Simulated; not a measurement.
## MgI2 (layers cut from the bulk crystal): band gap by G0W0 on PBE

How far does one-shot GW move the PBE gap of MgI2 (layers cut from the bulk crystal)?

Program: an electronic-structure code. Level of theory: PBE, then G0W0 on it, plane waves, PAW. Results are calculated unless marked as measured.

### Step 1. The starting structure

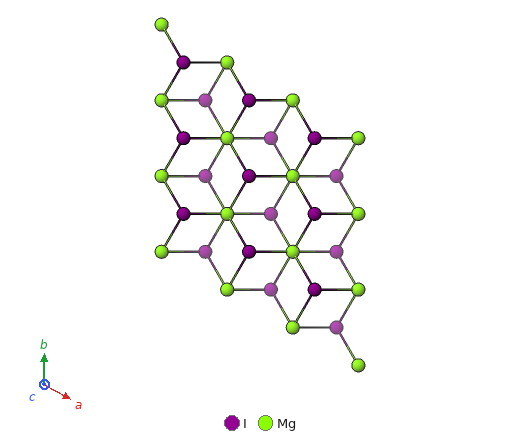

The starting structure, seen from above (iodine purple, magnesium green). 3×3×1 cells are drawn. Some periodic images of atoms are drawn too.

The cell holds 3 atoms: 2 I and 1 Mg. Cell: a = 4.140 Å, b = 4.140 Å, c = 34.100 Å, α = 90.0°, β = 90.0°, γ = 120.0°. It derives from MgI2. Vacuum lies along c.

As a file:

```cif
data_structure
_symmetry_space_group_name_H-M 'P 1'
_symmetry_Int_Tables_number 1
_cell_length_a 4.1400
_cell_length_b 4.1400
_cell_length_c 34.1000
_cell_angle_alpha 90.000
_cell_angle_beta 90.000
_cell_angle_gamma 120.000
_cell_volume 506.16
loop_
_atom_site_label
_atom_site_type_symbol
_atom_site_fract_x
_atom_site_fract_y
_atom_site_fract_z
_atom_site_occupancy
I1 I 0.66667 0.33333 0.44956 1
Mg2 Mg 0.00000 0.00000 0.50000 1
I3 I 0.33333 0.66667 0.55044 1
```

The start is a generated structure, not a measured one. At the settings of the band run the largest force is still 0.09 eV/Å. Spin-orbit coupling is left out unless a step names it. The Coulomb interaction is cut off across the vacuum.

### Step 2. Relaxing the structure

A relaxation at this level of theory: leftover forces would pass straight into the levels.

This step: DFT, PBE-D3(BJ), plane waves, PAW; PAW set soft_1.

File input.yaml:

```yaml
crystal:
  lattice:
    - [4.14, 0.0, 0.0]
    - [-2.07, 3.5853451717, 0.0]
    - [0.0, 0.0, 34.1]
  atoms:
    - { symbol: I, position: [0.66666667, 0.33333333, 0.4495601141] }
    - { symbol: Mg, position: [0.0, 0.0, 0.5] }
    - { symbol: I, position: [0.33333333, 0.66666667, 0.5504398859] }
  periodic: [true, true, false]
kpoints:
  mp_grid: { grid: [6, 6, 1] }
hamiltonian:
  xc: pbe
  dispersion: d3bj
  pseudopotentials: { kind: paw, paw: { folder: soft_1 } }
scf:
  occupations: { method: fermi_dirac, width: 0.02 }
relax:
  f_tol: 0.01
  max_steps: 100
  cell: {}
```

On the command line:

```console
> dft run input.yaml --threads 3 --pin off --max-ram 92160MiB --backend cuda --events-out ev --progress --plain --runs-dir out --devices 1 --max-vram 13GiB
```

Numbers of over 12 decimals in the logs are rounded to 6 here.

The log of the run:

```text
GPUs: using 1 of 1 available (devices: 1).
Engine: dft, x86_64-unknown-linux-gnu
Pseudopotentials: kind: paw
Pseudopotential: I, paw, valence charge 17, recommended cutoff 420 eV (normal), soft_1/I.paw
Pseudopotential: Mg, paw, valence charge 10, recommended cutoff 420 eV (normal), soft_1/Mg.paw
Functional definition: PBE
  parameter kappa = 0.804
  parameter beta = 0.066725
  exchange = pbe_x(kappa = kappa, mu = beta*pi^2/3)
  correlation = pbe_c(beta = beta)
device memory: the entry about to start is reckoned to put 3.7 GiB on a device that reports 41.6 GiB free (of which the cap on the GPU budget leaves the run 13.0 GiB)
GPU FFT provider: cuFFT
GPU libraries: cuBLAS 13.8.2, cuFFT 12.4.0, cuSOLVER 12.3.4
Crystal: 3 atoms, lattice volume = 506.158 Å³
Basis set: ecut = 420 eV, 9773 PW (Γ), exchange–correlation on 60×60×480 points (8 copies of the dense FFT grid, shifted against one another)
Bands: 27, of which v1, the nominal top of the filled ones, is band 22 counted from 1 (21 counted from 0)
Symmetry: 12 space group operations
Space group: P-3m1 (ITA 164), of the structure as read, at distance tolerance 8.0e-5 Å
k-points: 7 of 36
Non-local potential: I, projectors of the file, l = 0: 2, l = 1: 2, l = 2: 2, l = 3: 1
Non-local potential: Mg, projectors of the file, l = 0: 3, l = 1: 2, l = 2: 1
PAW form: soft (Blöchl's): semilocal exchange-correlation on the pseudo side does not see the compensation charge
PAW one-centre angular grid: I, 590 points (default); XC on 64 Gauss nodes
PAW one-centre angular grid: Mg, 110 points (default); XC on 64 Gauss nodes
Initial density: superposition of atomic densities (neutral atoms: chi_scale 0, normalization atom)
Initial wavefunctions: pseudopotential atomic-orbital guess
GPU buffer pool allocated for 216000 grid points (all kernels)
GPU transforms: local potential and band sums: pruned to the plane-wave sphere, on 27×27×225
Functional: x = pbe(κ = 0.804, μ = 0.219515), c = pbe(β = 0.066725)
iter 1 solved again at ethr=1.38e-3 eV; its pass at ethr=3.10e-3 eV (dr2=6.08e-1 eV) is discarded
SCF iter   1: F=—  HF=-16953.852068 eV  |F-HF|=—  |Δ(HF+E_count)|=         —  Δρ=7.53e-3  dr2=5.85e-1  ethr=1.38e-3  ⟨swp⟩=1.7  Hψ=1889  notcnv=0
preconditioner: auto → Resta (q_TF=auto, 1.816 Å⁻¹)  ε∞=1.4  [insulator: Δε(μ)=3.932 eV  Ē_g=10.178 eV  σ=0.020 eV  W_gap=1.00  n_scr=48 (ndim 8)  ℏωp=6.6 eV  f_vac=0.778  D(μ)=0.00/eV (n_scr^D=0)  ε∞_Penn≈1.4  vacuum switching on, ρ_ref=7.5e-3 e/Å³]
SCF iter   2: F=—  HF=-16953.713589 eV  |F-HF|=—  |Δ(HF+E_count)|=   1.38e-1  Δρ=3.55e-3  dr2=8.03e-2  ethr=1.33e-3  ⟨swp⟩=4.0  Hψ=331  notcnv=0  defer=1
SCF iter   3: F=—  HF=-16953.711204 eV  |F-HF|=—  |Δ(HF+E_count)|=   2.39e-3  Δρ=1.53e-3  dr2=2.69e-2  ethr=1.83e-4  ⟨swp⟩=5.1  Hψ=482  notcnv=0  defer=1
SCF iter   4: F=—  HF=-16953.707503 eV  |F-HF|=—  |Δ(HF+E_count)|=   3.70e-3  Δρ=5.37e-4  dr2=1.44e-3  ethr=6.12e-5  ⟨swp⟩=5.1  Hψ=455  notcnv=0  defer=2
SCF iter   5: F=—  HF=-16953.707690 eV  |F-HF|=—  |Δ(HF+E_count)|=   1.87e-4  Δρ=1.21e-4  dr2=3.83e-5  ethr=3.28e-6  ⟨swp⟩=2.7  Hψ=309  notcnv=0  defer=4
SCF iter   6: F=—  HF=-16953.707911 eV  |F-HF|=—  |Δ(HF+E_count)|=   2.21e-4  Δρ=1.61e-5  dr2=3.75e-6  ethr=8.70e-8  ⟨swp⟩=3.1  Hψ=312  notcnv=0  defer=4
SCF iter   7: F=-16953.707911 eV  HF=-16953.707911 eV  |F-HF|=2.45e-8  |Δ(HF+E_count)|=   3.51e-7  Δρ=2.38e-6  dr2=2.88e-8  ethr=2.27e-10  ⟨swp⟩=5.7  Hψ=1058  notcnv=0
SCF 1 converged in 7 iterations: F = -16953.707911 eV  dr2 = 2.88e-8
  greatest PAW one-centre occupation: 1.000 electrons in one spin orbital (limit 2), on the Mg atom at site 1 (counted from 0), in its partial waves of l = 0
relax step   1: F+E_penalty+E_count = -16953.70791059 eV  Δ(F+E_penalty+E_count) = +0.000e0 eV  max|allowed force component| = 2.016e-1 eV/Å  Δτ_max = 0.0000 Å  P = -0.371 N/m  Ω = 506.158 Å³  fix = [c, alpha, beta]  reactions: c -0.000 N/m  (7 SCF iters, dr2 threshold 1.00e-7 eV, accepted)
[...]
relax step   2: F+E_penalty+E_count = -16953.71204826 eV  Δ(F+E_penalty+E_count) = -4.138e-3 eV  max|allowed force component| = 1.408e-1 eV/Å  Δτ_max = 0.0710 Å  P = +0.067 N/m  Ω = 508.172 Å³  energy of the carried Pulay correction = -2.546e-5 eV  fix = [c, alpha, beta]  reactions: c +0.000 N/m  (6 SCF iters, dr2 threshold 3.00e-7 eV, accepted)
[...]
relax step   3: F+E_penalty+E_count = -16953.71626623 eV  Δ(F+E_penalty+E_count) = -4.218e-3 eV  max|allowed force component| = 6.251e-3 eV/Å  Δτ_max = 0.0311 Å  P = -0.086 N/m  Ω = 506.245 Å³  energy of the carried Pulay correction = -1.112e-6 eV  fix = [c, alpha, beta]  reactions: c -0.000 N/m  (5 SCF iters, dr2 threshold 3.00e-7 eV, accepted)
[...]
relax step   4: F+E_penalty+E_count = -16953.71636710 eV  Δ(F+E_penalty+E_count) = -1.009e-4 eV  max|allowed force component| = 3.110e-3 eV/Å  Δτ_max = 0.0004 Å  P = -0.051 N/m  Ω = 505.485 Å³  energy of the carried Pulay correction = +8.520e-6 eV  fix = [c, alpha, beta]  reactions: c -0.000 N/m  (4 SCF iters, dr2 threshold 1.02e-8 eV, accepted)
[...]
relax step   5: F+E_penalty+E_count = -16953.71642863 eV  Δ(F+E_penalty+E_count) = -6.152e-5 eV  max|allowed force component| = 8.491e-5 eV/Å  Δτ_max = 0.0007 Å  P = -0.006 N/m  Ω = 504.503 Å³  energy of the carried Pulay correction = +2.098e-5 eV  fix = [c, alpha, beta]  reactions: c -0.000 N/m  (5 SCF iters, dr2 threshold 3.56e-9 eV, accepted)
[...]
relax step   6: F+E_penalty+E_count = -16953.71641239 eV  Δ(F+E_penalty+E_count) = +1.624e-5 eV  max|allowed force component| = 8.804e-5 eV/Å  Δτ_max = 0.0000 Å  P = -0.006 N/m  Ω = 504.503 Å³  fix = [c, alpha, beta]  reactions: c -0.000 N/m  stress off target by 6.09e-3 N/m on what of the cell is left free  SCF on the basis re-selected at this cell (its energy is not comparable with the rows above)  (5 SCF iters)
basis re-selected at this cell: Δ(F+E_penalty+E_count) = +1.624e-5 eV, ΔP = +0.000 N/m vs the last step (what re-selecting the basis moved, of the pressure what is left beyond the Pulay correction that the steps carried, after the strain that the cell walked since its last selection, with what the two solves' SCF thresholds leave and, on support functions, any second-order correction that the steps lacked; it is no m [...]
SCF converged after 5 iterations
Free energy (F): -16953.716412 eV
Harris-Foulkes:  -16953.716412 eV  (|F-HF|=1.46e-11)
Internal energy: -16953.716412 eV  (E = F + TS)
E sigma→0 (E₀):  -16953.716412 eV
Fermi energy:    -4.528842 eV
--- Per-component energies (eV) ---
  E_band       = -1615.873812
  E_kinetic    = 389.189294
  E_local      = -85593.001622  (includes V_loc(G=0)·N_el)
  E_nonlocal   = 426.902087
  E_hartree    = 42061.197140
  E_xc         = -242.531372
  E_vxc        = -256.553703  (∫ρ·V_xc dr)
  E_paw        = -9870.598573  (= ΣΔE_a)
  E_vpaw       = -704.798914  (= ΣTr[D̂ρ^β])
  E_aug_tail   = -0.005134  (compensation charges beyond the density's cutoff)
  E_ewald      = 35875.836259
  E_disp       = -0.704491  (pairwise vdW)
  E_smearing   = -0.000000  (= −TS)
  E_closure    = -0.000000  (closes the sum)
  Σ components = -16953.716412   (vs F -16953.716412, Δ=0.00e0)
--- Forces (eV/Å), atoms counted from 1 ---
  atom   1  I      0.00000000    -0.00000000    -0.00008804
  atom   2  Mg     0.00000000     0.00000000     0.00000000
  atom   3  I      0.00000000     0.00000000     0.00008804
  max |Σ_I F_I| component: 2.71e-20 eV/Å
--- 2D stress c σ (N/m, compression-positive) ---
       -0.006091       0.000000      -0.000000
        0.000000      -0.006091      -0.000000
       -0.000000      -0.000000      -0.000000
  P = ½ c Tr σ = -0.0061 N/m
--- Band table (eV; the first three rows and the last of 7) ---
  k-point 0: bands = [... 18 lower, -6.6170, -6.6170, -6.3451, -6.3451, -2.2596, -1.3988 (-1.3988°), -0.3945 (-0.3962°), -0.3206, ... 1 higher]
  k-point 1: bands = [... 18 lower, -7.1519, -6.9378, -6.9119, -6.4374, -1.6069 (-1.6069°), -0.8622 (-0.8622°), -0.2744 (-0.2748°), -0.1594, ... 1 higher]
  k-point 2: bands = [... 18 lower, -7.9055, -7.3405, -6.9739, -6.6908, -2.2523, -0.8735, -0.3705 (-0.3705°), 0.5234, ... 1 higher]
  k-point 6: bands = [... 18 lower, -8.8179, -8.3295, -7.1620, -7.1620, -1.9238, 0.0584, 0.0584, 1.6950, ... 1 higher]
  ° read free of the cell's end (the report's vacuum.weakly_bound_levels)
--- Relaxed structure (5 steps of the walk, 5 accepted, 1 SCFs on fresh bases) ---
  F+E_penalty+E_count = -16953.71641239 eV   max|allowed force component| = 8.804e-5 eV/Å   (the final SCF, on the basis selected at the relaxed cell)
  cell:  # Å, volume = 504.5033 Å³
    - [4.133229, 0.0, 0]
    - [-2.066615, 3.579482, 0]
    - [0, 0, 34.1]
  atoms:
    - { symbol: I, position: [0.666667, 0.333333, 0.450696] }
    - { symbol: Mg, position: [0, 0, 0.5] }
    - { symbol: I, position: [0.333333, 0.666667, 0.549304] }
```

It took 20 s on 1 × NVIDIA H100 80GB HBM3 (shared by 6 runs) with 3 threads of AMD EPYC 7R13 (Zen 3), shared host; peak memory 1 GiB; 35 s of CPU time.

Step by step:

| step | energy less that of the first step (eV) | largest force component (eV/Å) | volume (Å³) |
| --- | --- | --- | --- |
| 1 | 0.0000 | 0.2016 | 506.16 |
| 2 | -0.0041 | 0.1408 | 508.17 |
| 3 | -0.0084 | 0.0063 | 506.25 |
| 4 | -0.0085 | 0.0031 | 505.49 |
| 5 | -0.0085 | 0.0001 | 504.50 |
| 6* | -0.0085 | 0.0001 | 504.50 |

Relaxation steps marked * repeat the geometry before them on a plane-wave basis chosen anew for their cell, so energy and pressure can jump there.

The run keeps the 12 symmetry operations that it works with, so distortions that break them were not tested.

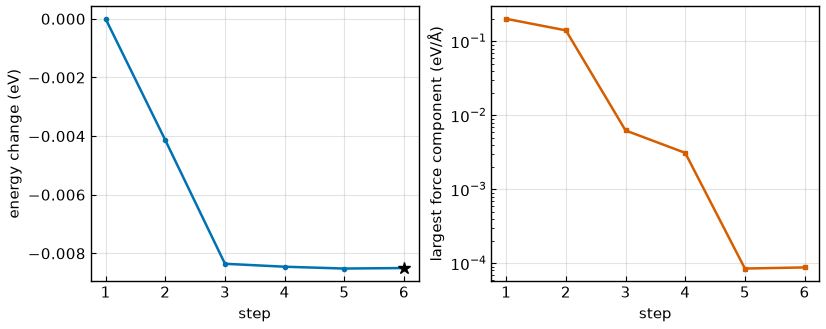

Energy and largest force along the relaxation. Stars mark steps on a basis chosen anew.

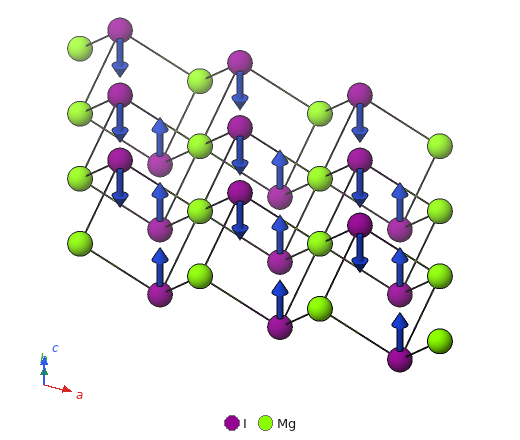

Displacements in the relaxation, exaggerated, measured against the changing cell; the longest in the cell stands for 0.04 Å. 3×3×1 cells are drawn. Some periodic images of atoms are drawn too.

| cell as run | before | after | change |
| --- | --- | --- | --- |
| a (Å) | 4.140 | 4.133 | -0.2 % |
| b (Å) | 4.140 | 4.133 | -0.2 % |

The atoms that moved most (Å, along periodic axes as changes of fractional coordinates times the final cell, across vacuum about the mean position):

| atom | dx | dy | dz | length |
| --- | --- | --- | --- | --- |
| I1 | 0.000 | 0.000 | 0.039 | 0.039 |
| I3 | 0.000 | 0.000 | -0.039 | 0.039 |

The relaxed structure:

```xyz
3
Lattice="4.1332 0.0000 0.0000 -2.0666 3.5795 0.0000 0.0000 0.0000 34.1000" Properties=species:S:1:pos:R:3
I     2.0666    1.1932   15.3687
Mg    0.0000    0.0000   17.0500
I     0.0000    2.3863   18.7313
```

### Step 3. The PBE band structure

The cheap functional maps the bands first; the places of the edges decide which points the dearer methods must see.

This step: DFT, PBE, plane waves, PAW; PAW set soft_1.

The cell differs from the one that the last finished run ended in (c 34.100 → 29.900 Å).

File input.yaml:

```yaml
crystal:
  lattice:
    - [4.1332292702, 0.0, 0.0]
    - [-2.0666146351, 3.5794815476, 0.0]
    - [0.0, 0.0, 29.9]
  atoms:
    - { symbol: I, position: [0.6666666667, 0.3333333333, 0.4437708976] }
    - { symbol: Mg, position: [0.0, 0.0, 0.5] }
    - { symbol: I, position: [0.3333333333, 0.6666666667, 0.5562291024] }
  periodic: [true, true, false]
kpoints:
  mp_grid: { grid: [6, 6, 1] }
  band_path:
    path:
      - [0, 0, 0]
      - [0.5, 0, 0]
      - [0.3333333333333, 0.3333333333333, 0]
      - [0, 0, 0]
    npoints: 10
hamiltonian:
  xc: pbe
  pseudopotentials: { kind: paw, paw: { folder: soft_1 } }
scf:
  occupations: { method: fermi_dirac, width: 0.02 }
  n_extra_bands: 5
output:
  eigenvalues: true
  forces: true
  stress: true
  write_density: true
  write_potential: true
  elf: true
  volumetric_format: npy
```

The log of the run:

```text
[...]
GPUs: using 1 of 1 available (devices: 1).
[...]
GPU FFT provider: cuFFT
GPU libraries: cuBLAS 13.8.2, cuFFT 12.4.0, cuSOLVER 12.3.4
Crystal: 3 atoms, lattice volume = 442.365 Å³
Basis set: ecut = 420 eV, 8547 PW (Γ), exchange–correlation on 60×60×400 points (8 copies of the dense FFT grid, shifted against one another)
Bands: 27, of which v1, the nominal top of the filled ones, is band 22 counted from 1 (21 counted from 0)
Symmetry: 12 space group operations
[...]
k-points: 7 of 36
[...]
GPU buffer pool allocated for 180000 grid points (all kernels)
[...]
SCF iter   7: F=-16953.011920 eV  HF=-16953.011920 eV  |F-HF|=3.15e-8  |Δ(HF+E_count)|=   2.07e-7  Δρ=2.65e-6  dr2=2.94e-8  ethr=2.27e-10  ⟨swp⟩=19.4  Hψ=2263  notcnv=0
SCF 1 converged in 7 iterations: F = -16953.011920 eV  dr2 = 2.94e-8
  Residual-converged pass: ⟨swp⟩=1.1  Hψ=218  notcnv=0  max |occ|·‖R‖ = 7.0e-9 eV (tolerance 1.0e-8 eV)  dr2=2.94e-8  dr2_onsite=6.22e-9  max |Δocc| = 0.0e0
[...]
NSCF: frozen V_eff on 31 k-points
SCF converged after 7 iterations
Free energy (F): -16953.011920 eV
[...]
Internal energy: -16953.011920 eV  (E = F + TS)
E sigma→0 (E₀):  -16953.011920 eV
Fermi energy:    -4.528779 eV
[...]
--- Forces (eV/Å), atoms counted from 1 ---
  atom   1  I      0.00000000    -0.00000000    -0.08538936
  atom   2  Mg     0.00000000     0.00000000     0.00000000
  atom   3  I      0.00000000     0.00000000     0.08538936
  max |Σ_I F_I| component: 9.25e-18 eV/Å
--- 2D stress c σ (N/m, compression-positive) ---
        0.832502       0.000000       0.000000
        0.000000       0.832502       0.000000
        0.000000       0.000000       0.000000
  P = ½ c Tr σ = 0.8325 N/m
--- Band table (eV; the first three rows and the last of 7) ---
  k-point 0: bands = [... 18 lower, -6.6169, -6.6169, -6.3450, -6.3450, -2.2596, -1.3988 (-1.3988°), -0.3890 (-0.3957°), -0.3141, ... 1 higher]
  k-point 1: bands = [... 18 lower, -7.1518, -6.9377, -6.9118, -6.4373, -1.6068 (-1.6068°), -0.8621 (-0.8622°), -0.2725 (-0.2746°), -0.1582, ... 1 higher]
  k-point 2: bands = [... 18 lower, -7.9055, -7.3404, -6.9738, -6.6907, -2.2523, -0.8735, -0.3704 (-0.3704°), 0.5238, ... 1 higher]
  k-point 6: bands = [... 18 lower, -8.8179, -8.3294, -7.1619, -7.1619, -1.9237, 0.0585, 0.0585, 1.6951, ... 1 higher]
  ° read free of the cell's end (the report's vacuum.weakly_bound_levels)
```

Run time: 7 s. Hardware: 1 × NVIDIA H100 80GB HBM3 (shared by 6 runs) with 3 threads; peak memory 1.1 GiB.

The column dr2 measures how far the density is from self-consistency, as an energy; F and HF (Harris–Foulkes) agree once it is small.

This step gave:

```
filled bands                    : 22
gap                             : 3.640 eV
valence top at                  : Γ
conduction bottom at            : M
least direct gap                : 4.085 eV
cell height                     : 29.9 Å
thickness between outer atoms   : 3.363 Å
ionisation potential (top face) : 6.345 eV
electron affinity (top face)    : 2.705 eV
```

The gap is indirect, with the least direct gap 0.45 eV higher.

The electronic bands at the labelled points (eV, zero at the top of the highest nominally filled band):

| point | band 19 | band 20 | band 21 | band 22 | band 23 | band 24 | band 25 | band 26 |
| --- | --- | --- | --- | --- | --- | --- | --- | --- |
| Γ | -0.27 | -0.27 | 0.00 | 0.00 | 4.09 | 4.95 | 5.96 | 6.03 |
| M | -1.43 | -1.17 | -0.76 | -0.47 | 3.64 | 5.46 | 5.62 | 6.53 |
| K | -2.47 | -1.98 | -0.82 | -0.82 | 4.42 | 6.40 | 6.40 | 8.04 |
| Γ | -0.27 | -0.27 | 0.00 | 0.00 | 4.09 | 4.95 | 5.96 | 6.03 |

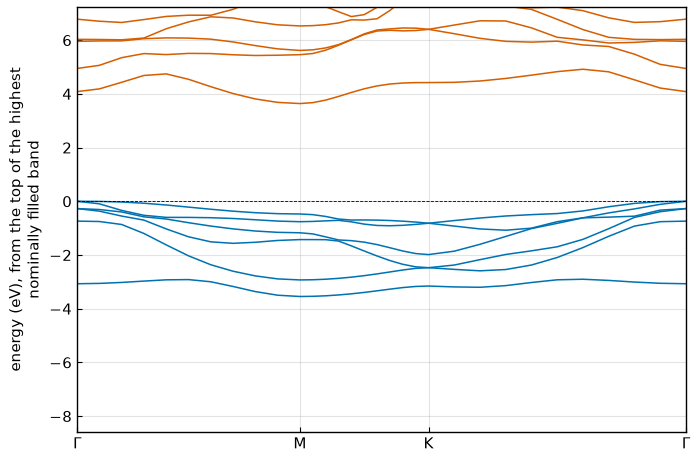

Electronic bands along the path; lines of filled and empty bands in two colours.

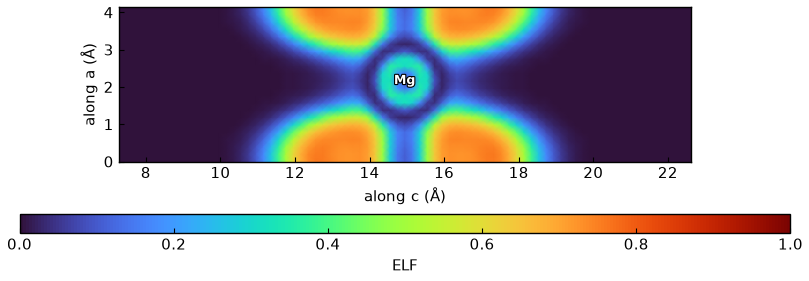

ELF in the ca plane at fractional y = 0.000, with atoms of Mg within 0.2 Å of it. It is the smooth field of the valence electrons, not physical close to the nuclei. The map starts off the cell's origin, so that atoms lie inside it. The far vacuum is left out of the map.

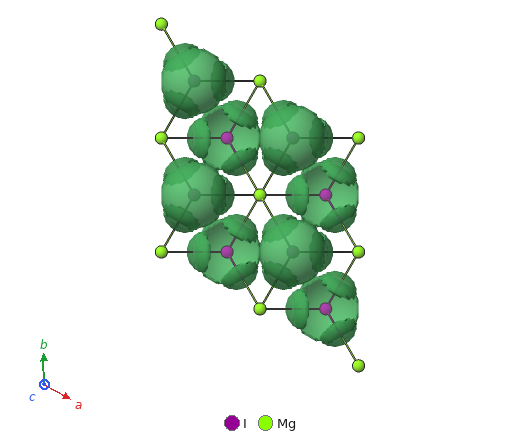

Surface of ELF = 0.75. 2×2×1 cells are drawn.

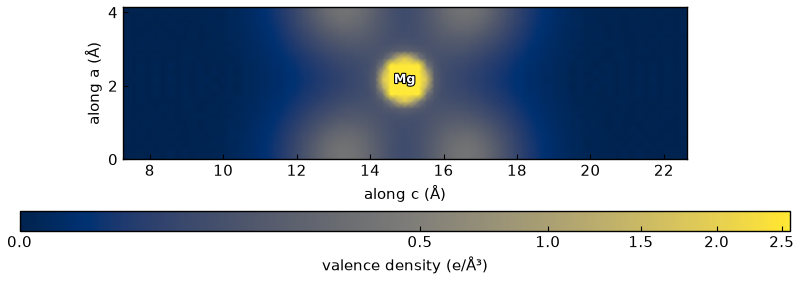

Valence density in the ca plane at fractional y = 0.000, with atoms of Mg within 0.2 Å of it. It is the smooth field of the valence electrons, not physical close to the nuclei. The map starts off the cell's origin, so that atoms lie inside it. The colour scale is stretched toward low values. The far vacuum is left out of the map.

(Part 1 of 2 ends here.)

[Paths, hosts, dates, memory and timing lines, banners, echoed tables and standing remarks are left out of the program output.]

[Logs are printed without paths, hosts, clocks, repeated set-up lines and the standing remarks that a program may print on its own settings, such as how far it seeks lower states.]

[Runs of the session that timed out or met a known fault of the program may be left out.]

[Cells called generated may have been cut or substituted from an entry of the Crystallography Open Database or the Materials Project.]

[Hosts, paths, dates, database ids (printed as entryN), source tags and the programs' standing remarks are cut or masked in the printed files.]
